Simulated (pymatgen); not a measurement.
# Cr₂C seen with X-rays and with neutrons

Cr₂C, trigonal, space group P3̄m1 (No. 164), a = 2.816 Å and c = 4.231 Å (computed by DFT). Both patterns were computed from this one structure by kinematic theory, for Cu Kα₁ radiation (1.5406 Å) and neutrons of 1.622 Å (nuclear scattering alone). The axis d doesn’t depend on the wavelength, so lines of the same planes stand at the same place.

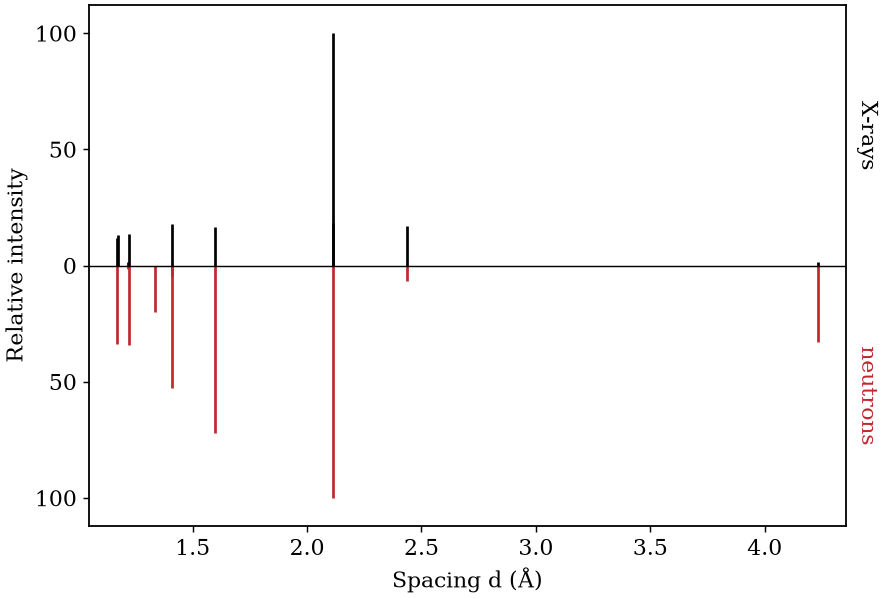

(011), at d = 2.113 Å, is the strongest line with both in the range shown. (102) goes from 17 % with X-rays to 72 % with neutrons. X-rays scatter from electrons, so Cr with 24 of them outweighs C with 6, and the atoms' scattering falls off towards small d. Neutrons scatter from nuclei, without such a fall-off, and with scattering lengths that have nothing to do with the number of electrons: 3.6 fm for Cr and 6.6 fm for C. The X-ray pattern was computed with the atoms at rest, the neutron pattern with B factors of 0.4 to 0.8 Å². Both patterns are scaled to their strongest line in the range shown; lines under about 0.5 % are missing. The run says nothing on whether this crystal structure is the stable one.

Measured cost of the runs behind these results (pymatgen, Cr2C), all on 1 thread of Arm Neoverse V2, shared host:

| run | wall time |
| --- | --- |
| X-ray powder pattern | 1.2 s |
| neutron powder pattern | 1.2 s |
